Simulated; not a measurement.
Molecular dynamics, with input and output: C10H22S (part 1 of 3)

The run: molecular dynamics of C10H22S, SMILES CCCCCCCCCCS. Method and program: RKS PBE-d3bj/def2-SVP.

The geometry comes from this level: r2SCAN-D4/def2-SVP. Figures and captions count atoms from 1; the log counts them from 0 in places.

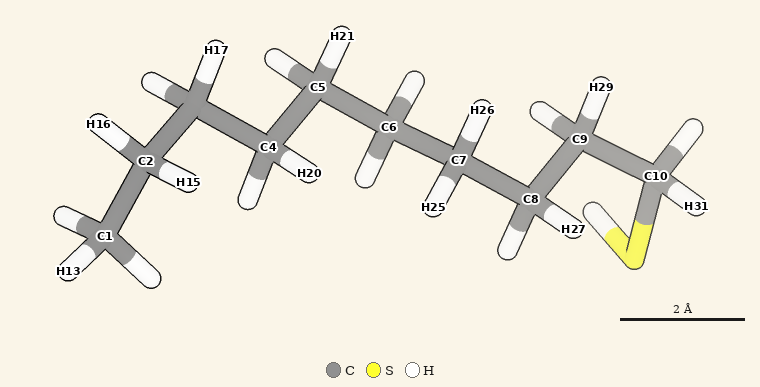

The starting structure (stick view, seen at a tilt; atoms are numbered from 1 in the order of the input). Bond lengths as drawn: C–C 1.53 Å, C–H 1.10 to 1.11 Å, C–S 1.83 Å and H–S 1.35 Å.

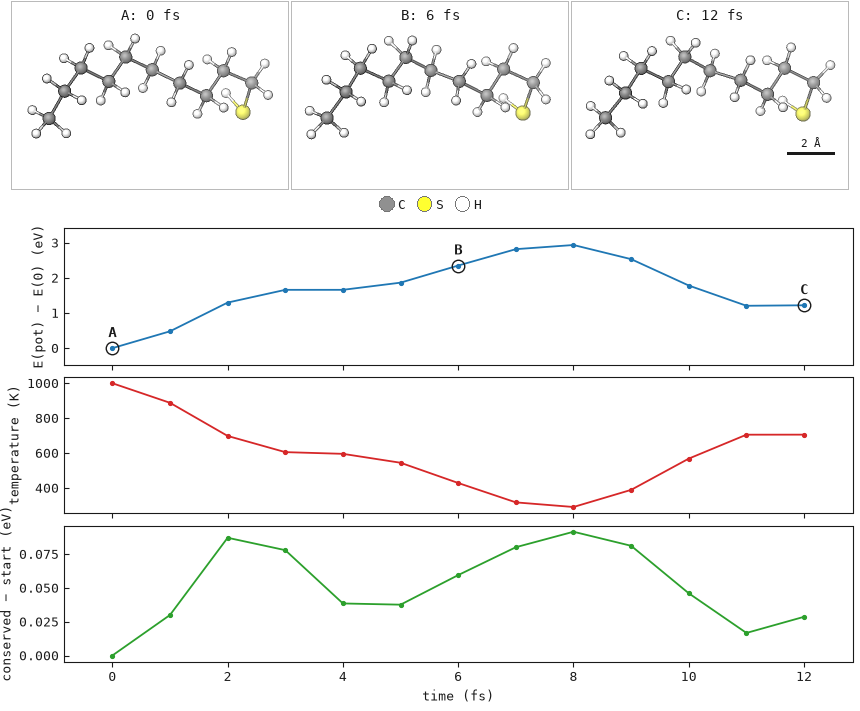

Frames of the molecular dynamics (ball-and-stick, seen at a tilt) above the curves, on which the letters mark them. The trajectory kept here has 13 frames over 12 fs. The temperature starts at 1000 K, ranges from 291 to 1000 K and averages 486 K over the second half. The potential energy ends 1.220 eV above its first value. The conserved quantity stays within 0.092 eV. After an unweighted best fit of the last frame on the first, the root-mean-square displacement is 0.19 Å, and H33 has moved furthest (0.36 Å).

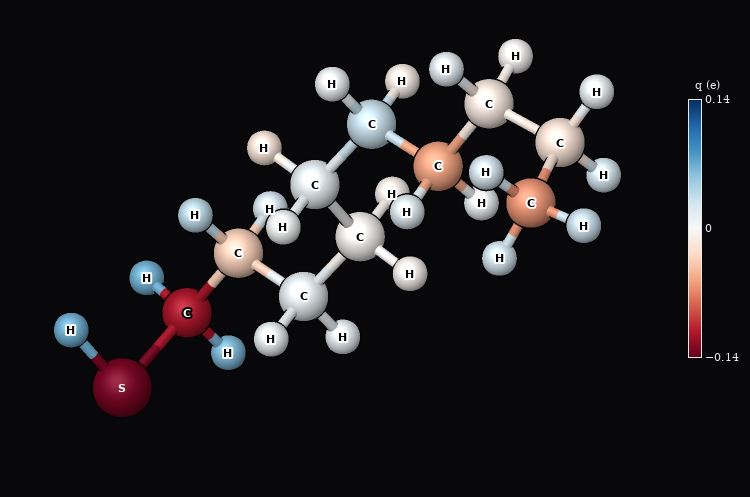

Mulliken charges, as the colour of each atom (ball-and-stick view, seen at an oblique angle). By element: C −0.11 to +0.03, S −0.13 and H −0.02 to +0.07 e.

The input that produced these results follows, with the program's output.

Input
```yaml
crystal:
  periodic: [false, false, false]
  atoms:
    - {symbol: C, position_ang: [4.635031, 1.260401, 0.709504]}
    - {symbol: C, position_ang: [4.375537, -0.243922, 0.671205]}
    - {symbol: C, position_ang: [3.299776, -0.671231, -0.330442]}
    - {symbol: C, position_ang: [1.899291, -0.137252, -0.029263]}
    - {symbol: C, position_ang: [0.842868, -0.658619, -1.003597]}
    - {symbol: C, position_ang: [-0.559602, -0.078240, -0.804781]}
    - {symbol: C, position_ang: [-1.213240, -0.454636, 0.526087]}
    - {symbol: C, position_ang: [-2.620460, 0.113866, 0.723540]}
    - {symbol: C, position_ang: [-3.666642, -0.438630, -0.243526]}
    - {symbol: C, position_ang: [-5.088998, 0.041226, 0.029931]}
    - {symbol: S, position_ang: [-5.348113, 1.849350, -0.137726]}
    - {symbol: H, position_ang: [4.902910, 1.642001, -0.290679]}
    - {symbol: H, position_ang: [5.463833, 1.506567, 1.392046]}
    - {symbol: H, position_ang: [3.751506, 1.822539, 1.052062]}
    - {symbol: H, position_ang: [4.090127, -0.595745, 1.680633]}
    - {symbol: H, position_ang: [5.316649, -0.767681, 0.425920]}
    - {symbol: H, position_ang: [3.257681, -1.775796, -0.363698]}
    - {symbol: H, position_ang: [3.599650, -0.351653, -1.347582]}
    - {symbol: H, position_ang: [1.899439, 0.968420, -0.061859]}
    - {symbol: H, position_ang: [1.629667, -0.410730, 1.008047]}
    - {symbol: H, position_ang: [0.794413, -1.762613, -0.931835]}
    - {symbol: H, position_ang: [1.177312, -0.440908, -2.034788]}
    - {symbol: H, position_ang: [-0.515842, 1.025400, -0.886625]}
    - {symbol: H, position_ang: [-1.199319, -0.417479, -1.638740]}
    - {symbol: H, position_ang: [-0.577429, -0.103587, 1.357567]}
    - {symbol: H, position_ang: [-1.243970, -1.558601, 0.614813]}
    - {symbol: H, position_ang: [-2.953160, -0.098786, 1.756661]}
    - {symbol: H, position_ang: [-2.595489, 1.214923, 0.635733]}
    - {symbol: H, position_ang: [-3.668584, -1.544942, -0.188035]}
    - {symbol: H, position_ang: [-3.399579, -0.188331, -1.286415]}
    - {symbol: H, position_ang: [-5.375798, -0.171527, 1.074060]}
    - {symbol: H, position_ang: [-5.814733, -0.481876, -0.613138]}
    - {symbol: H, position_ang: [-5.094740, 1.908112, -1.465062]}
basis:
  gaussian: {orbitals: def2-SVP}
hamiltonian: {xc: {name: PBE}, dispersion: d3bj}
md: {timestep: 1 fs, n_steps: 12, ensemble: nvt_nose_hoover, temperature: 1000, initial_velocities: maxwell_boltzmann, seed: 543}
scf: {omitted_lower_state_checks: [starts]}
```

Launch command:
```bash
dft run in.yaml --threads 4 --pin off --events-out ev --progress --plain --max-ram 6963MiB
```

What the program printed
```
Functional definition: PBE
  name "PBE"
  cite "Perdew, Burke & Ernzerhof, Phys. Rev. Lett. 77, 3865 (1996) doi:10.1103/PhysRevLett.77.3865"
  parent pbe
  parameter kappa = 0.804
  parameter beta = 0.06672455060314922
  exchange = pbe_x(kappa = kappa, mu = beta*pi^2/3)
  correlation = pbe_c(beta = beta)
these checks for a lower state are left out or cut short: starts
3061 factors; their error is unknown
mean field evaluation 1: about -21505.6047 eV, gradient 1.0e2 eV
mean field evaluation 2: about -21459.5629 eV, gradient 1.6e2 eV
mean field evaluation 4: about -21534.0468 eV, gradient 7.7e0 eV
mean field evaluation 8: about -21534.2094 eV, gradient 5.5e-1 eV
mean field evaluation 16: about -21534.0511 eV, gradient 4.9e-3 eV
mean field -21534.05108733 eV, -791.3617811552 hartree, gradient 2.6e-5 eV, S^2 0.000000; 0 other end points of the search recorded, 0 dependent functions left out
the calculation of the forces begins
reference -21534.05114054 eV, -791.3617831107 hartree; 49, 49 occupied and 219, 219 virtual orbitals, 3061 factors
md step     0: t =     0.00 fs  T =  1000.0 K  F+E_penalty+E_count = -21534.89055703 eV  E_kin = 4.007060 eV  conserved = -21530.88349706 eV  (30 SCF iters)
these checks for a lower state are left out or cut short: starts, cluster_reference, orbital_swaps, neighbouring_geometries, increment
3061 factors; their error is unknown
mean field -21533.57024034 eV, -791.3441103543 hartree, gradient 1.0e-5 eV, S^2 0.000000; 0 other end points of the search recorded, 0 dependent functions left out
[... from here on the field's lines of each further geometry are left out, up to the last ...]
md step     1: t =     1.00 fs  T =   887.8 K  F+E_penalty+E_count = -21534.41098283 eV  E_kin = 3.557485 eV  conserved = -21530.85350740 eV  (30 SCF iters, 3 dispersion substeps)
md step     2: t =     2.00 fs  T =   698.0 K  F+E_penalty+E_count = -21533.59331651 eV  E_kin = 2.797036 eV  conserved = -21530.79637330 eV  (30 SCF iters, 3 dispersion substeps)
md step     3: t =     3.00 fs  T =   605.3 K  F+E_penalty+E_count = -21533.23073798 eV  E_kin = 2.425501 eV  conserved = -21530.80554837 eV  (30 SCF iters, 3 dispersion substeps)
md step     4: t =     4.00 fs  T =   595.5 K  F+E_penalty+E_count = -21533.23057323 eV  E_kin = 2.386301 eV  conserved = -21530.84497381 eV  (30 SCF iters, 3 dispersion substeps)
md step     5: t =     5.00 fs  T =   544.5 K  F+E_penalty+E_count = -21533.02627530 eV  E_kin = 2.181657 eV  conserved = -21530.84587438 eV  (30 SCF iters, 3 dispersion substeps)
md step     6: t =     6.00 fs  T =   428.5 K  F+E_penalty+E_count = -21532.53919340 eV  E_kin = 1.717117 eV  conserved = -21530.82398315 eV  (30 SCF iters, 3 dispersion substeps)
md step     7: t =     7.00 fs  T =   317.5 K  F+E_penalty+E_count = -21532.07314737 eV  E_kin = 1.272352 eV  conserved = -21530.80337026 eV  (30 SCF iters, 3 dispersion substeps)
md step     8: t =     8.00 fs  T =   291.0 K  F+E_penalty+E_count = -21531.95478785 eV  E_kin = 1.166153 eV  conserved = -21530.79192299 eV  (31 SCF iters, 3 dispersion substeps)
md step     9: t =     9.00 fs  T =   389.2 K  F+E_penalty+E_count = -21532.35741040 eV  E_kin = 1.559365 eV  conserved = -21530.80232842 eV  (31 SCF iters, 3 dispersion substeps)
md step    10: t =    10.00 fs  T =   568.2 K  F+E_penalty+E_count = -21533.10838841 eV  E_kin = 2.276835 eV  conserved = -21530.83746835 eV  (30 SCF iters, 3 dispersion substeps)
md step    11: t =    11.00 fs  T =   705.2 K  F+E_penalty+E_count = -21533.68424904 eV  E_kin = 2.825761 eV  conserved = -21530.86679156 eV  (30 SCF iters, 3 dispersion substeps)
the calculation of the forces begins
reference -21532.83887733 eV, -791.3172332595 hartree; 49, 49 occupied and 219, 219 virtual orbitals, 3061 factors
these checks for a lower state are left out or cut short: starts
3061 factors; their error is unknown
mean field -21532.83882269 eV, -791.3172312516 hartree, gradient 3.7e-5 eV, S^2 0.000000; 0 other end points of the search recorded, 0 dependent functions left out
the calculation of the forces begins
reference -21532.83887733 eV, -791.3172332595 hartree; 49, 49 occupied and 219, 219 virtual orbitals, 3061 factors
md step    12: t =    12.00 fs  T =   705.4 K  F+E_penalty+E_count = -21533.67031094 eV  E_kin = 2.826593 eV  conserved = -21530.85484211 eV  (13 SCF iters, 3 dispersion substeps)
Total energy: -21533.67036558 eV, -791.3477898890 hartree
Atom 0 at     4.746192     1.311210     0.601886 Å, force     0.463792    -1.499032     1.369877 eV/Å
Atom 1 at     4.379941    -0.243358     0.796469 Å, force    -0.757920     1.980389    -0.763399 eV/Å
Atom 2 at     3.329889    -0.697394    -0.265525 Å, force    -0.752208     1.693071     1.428303 eV/Å
Atom 3 at     1.878002    -0.089683    -0.067515 Å, force     2.318590     0.079450     0.444664 eV/Å
Atom 4 at     0.894603    -0.676180    -0.994004 Å, force    -1.029095     0.260397    -0.128958 eV/Å
Atom 5 at    -0.465642    -0.040270    -0.790928 Å, force    -0.925086     0.600759    -0.153093 eV/Å
Atom 6 at    -1.311002    -0.492969     0.388228 Å, force     0.682177    -0.119683     0.251538 eV/Å
Atom 7 at    -2.682089     0.072296     0.681062 Å, force    -0.207674    -1.036067    -0.798720 eV/Å
Atom 8 at    -3.706851    -0.544870    -0.287224 Å, force    -1.093452     2.621844    -0.218584 eV/Å
Atom 9 at    -5.144566    -0.015017     0.075266 Å, force     0.633373     0.737650    -1.792071 eV/Å
Atom 10 at    -5.352435     1.899857    -0.097782 Å, force    -0.185631    -0.806315     0.676251 eV/Å
Atom 11 at     4.952811     1.538450    -0.440667 Å, force     0.257595    -0.059519    -0.730880 eV/Å
Atom 12 at     5.614343     1.695263     1.224389 Å, force    -0.481107    -0.593583    -0.387429 eV/Å
Atom 13 at     3.909701     1.931377     0.879736 Å, force    -0.930718     0.588973     0.293833 eV/Å
Atom 14 at     4.071153    -0.522903     1.839762 Å, force    -0.067679     0.419770    -0.375365 eV/Å
Atom 15 at     5.274368    -0.794269     0.605300 Å, force     1.300245    -0.837686    -0.193170 eV/Å
Atom 16 at     3.203906    -1.760147    -0.164999 Å, force    -0.120307    -1.286011     0.030108 eV/Å
Atom 17 at     3.699450    -0.533662    -1.283461 Å, force     0.189508     0.298598    -0.443357 eV/Å
Atom 18 at     1.797380     1.025140     0.035057 Å, force     0.419993    -0.284590    -0.444247 eV/Å
Atom 19 at     1.541550    -0.464547     0.894585 Å, force    -0.000827     0.013769     1.075103 eV/Å
Atom 20 at     0.839945    -1.714439    -0.703700 Å, force    -0.234480    -1.255366    -0.065667 eV/Å
Atom 21 at     1.142910    -0.679565    -2.060823 Å, force     0.384532     0.306550    -0.428838 eV/Å
Atom 22 at    -0.373866     1.058516    -0.708750 Å, force     0.179839     0.272600    -0.161182 eV/Å
Atom 23 at    -1.015842    -0.217879    -1.695654 Å, force    -0.874241    -0.069856    -1.124021 eV/Å
Atom 24 at    -0.710895    -0.299590     1.258748 Å, force     0.760588     0.008654     1.163640 eV/Å
Atom 25 at    -1.436292    -1.573455     0.334772 Å, force     0.118201    -0.862359     0.034270 eV/Å
Atom 26 at    -2.925158    -0.103949     1.749053 Å, force    -0.168662    -0.202182    -0.029219 eV/Å
Atom 27 at    -2.758488     1.143575     0.534266 Å, force     0.146753     0.929343    -0.009329 eV/Å
Atom 28 at    -3.703652    -1.622923    -0.399052 Å, force     0.072020    -0.916347     0.322374 eV/Å
Atom 29 at    -3.422262    -0.126876    -1.305041 Å, force    -0.370260    -0.474960     0.461599 eV/Å
Atom 30 at    -5.313760    -0.061693     1.138700 Å, force    -0.149594    -0.250623     1.078268 eV/Å
Atom 31 at    -5.984650    -0.557241    -0.426026 Å, force     0.306895     0.296089    -0.064985 eV/Å
Atom 32 at    -4.998378     2.229942    -1.365598 Å, force     0.114841    -0.553726    -0.317314 eV/Å
Dipole moment:     0.109324    -0.302671    -0.138527 e Å
Checks for a lower state left out: starts
```

Trajectory as extended XYZ (Å, eV, eV/Å), 13 frames, from step=0 to step=12
```
33
Properties=species:S:1:pos:R:3:forces:R:3 step=0 time_fs=0.0 energy=-21534.89056 temperature=1000.0
C     4.6350    1.2604    0.7095    0.0023  -0.1515   0.0140
C     4.3755   -0.2439    0.6712   -0.0570   0.1036  -0.0979
C     3.2998   -0.6712   -0.3304   -0.0264   0.0816   0.1454
C     1.8993   -0.1373   -0.0293    0.0419  -0.1230  -0.1505
C     0.8429   -0.6586   -1.0036   -0.0505   0.1266   0.0978
C    -0.5596   -0.0782   -0.8048    0.0887  -0.1078   0.1008
C    -1.2132   -0.4546    0.5261   -0.0897   0.1085  -0.1006
C    -2.6205    0.1139    0.7235    0.0506  -0.1415  -0.0988
C    -3.6666   -0.4386   -0.2435   -0.0452   0.0835   0.1491
C    -5.0890    0.0412    0.0299    0.1122   0.0957  -0.0928
S    -5.3481    1.8494   -0.1377   -0.0750   0.1087   0.2666
H     4.9029    1.6420   -0.2907    0.0558   0.0903  -0.2036
H     5.4638    1.5066    1.3920    0.1755   0.0685   0.1465
H     3.7515    1.8225    1.0521   -0.1870   0.1291   0.0660
H     4.0901   -0.5957    1.6806   -0.0500  -0.0726   0.1969
H     5.3166   -0.7677    0.4259    0.1894  -0.1076  -0.0421
H     3.2577   -1.7758   -0.3637   -0.0075  -0.2142  -0.0148
H     3.5997   -0.3517   -1.3476    0.0563   0.0524  -0.1939
H     1.8994    0.9684   -0.0619    0.0007   0.2054   0.0054
H     1.6297   -0.4107    1.0080   -0.0573  -0.0408   0.1960
H     0.7944   -1.7626   -0.9318   -0.0055  -0.2069   0.0055
H     1.1773   -0.4409   -2.0348    0.0676   0.0347  -0.2011
H    -0.5158    1.0254   -0.8866    0.0030   0.2016  -0.0192
H    -1.1993   -0.4175   -1.6387   -0.1330  -0.0556  -0.1620
H    -0.5774   -0.1036    1.3576    0.1324   0.0580   0.1620
H    -1.2440   -1.5586    0.6148   -0.0001  -0.2022   0.0193
H    -2.9532   -0.0988    1.7567   -0.0655  -0.0336   0.1992
H    -2.5955    1.2149    0.6357   -0.0195   0.2200  -0.0157
H    -3.6686   -1.5449   -0.1880    0.0060  -0.2107   0.0051
H    -3.3996   -0.1883   -1.2864    0.0549   0.0370  -0.2046
H    -5.3758   -0.1715    1.0741   -0.0645  -0.0399   0.2154
H    -5.8147   -0.4819   -0.6131   -0.1581  -0.1079  -0.1274
H    -5.0947    1.9081   -1.4651    0.0546   0.0108  -0.2658
```

Time and hardware: the run behind this (33 atoms in its input) took 99 s of wall time on 4 threads of Intel Xeon at 2.7 GHz. The host was shared, and the program was a development build.
